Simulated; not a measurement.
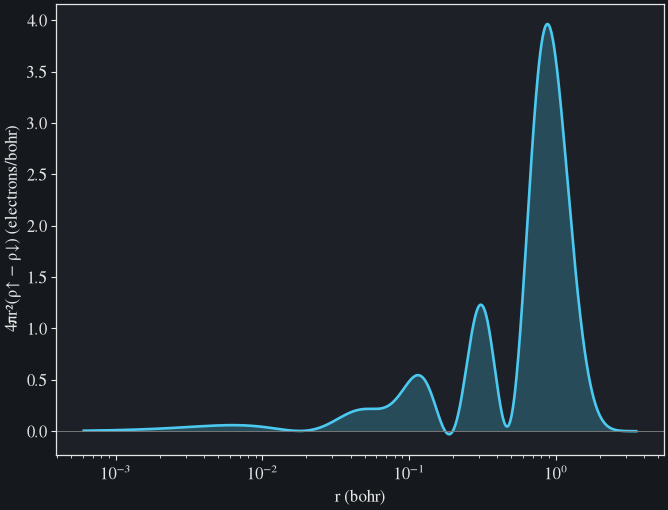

System: the bismuth ion Bi⁸⁺, configuration [Kr] 4d10 4f14 5s1 5p6 5d8 (high spin). Computed with the in-house radial solver: scalar-relativistic Kohn-Sham, r2SCAN, spin-polarised, spherical densities, finite nucleus.

The plot shows the radial spin density.

> What does the plot show?

The curve integrates to 3 unpaired electrons, held by 5s (+1) and 5d (+2). Its largest value, 3.96 electrons/bohr, lies near r = 0.88 bohr. Regions of the opposite sign are negligible.

The run behind this took 0.3 s of wall time on one thread (processor not recorded).
